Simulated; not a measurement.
# N on the F site in LiNbF₆: how the atoms around it move

N on the F site in LiNbF₆, a crystal with space group R3̄: charge state −2, in a supercell of 64 atoms whose total spin moment was set to 2 μB. The atoms were relaxed with PBEsol.

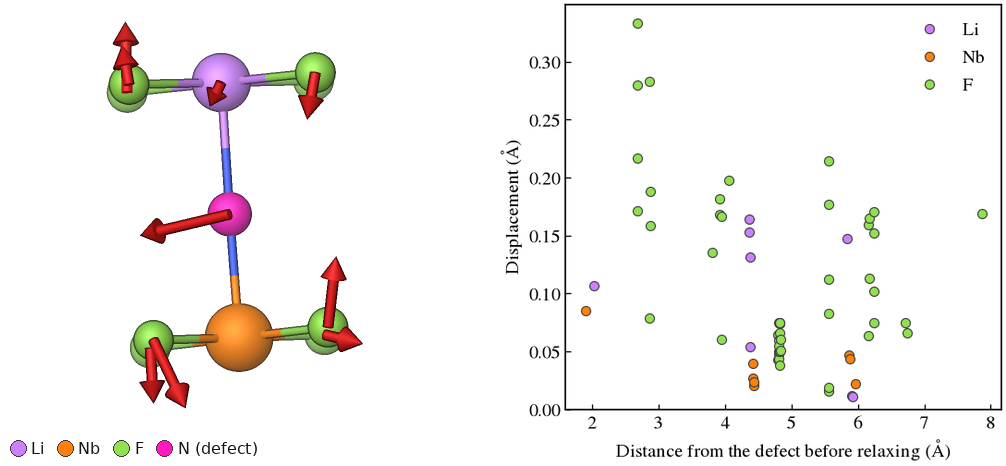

Left: the surroundings of the defect before relaxing, with arrows 4 times as long as the displacements. Right: how far each other atom moves.

The nearest neighbours of the N atom are one Nb and one Li. Their distance from it shrinks from 1.97 to 1.93 Å on average. N itself leaves the site's centre by 0.40 Å. The largest displacement of another atom is 0.33 Å; beyond 5.6 Å, half the shortest distance between a defect and its periodic image, no atom moves by more than 0.22 Å.

Cost of the run (relaxation of atoms, PBEsol, spin-polarised, Li8Nb8NF47, 64 atoms, charge -2, k-mesh 1×1×1, cutoff 420 eV): 13 min of wall time on 4 threads of Arm Neoverse V2, shared host.
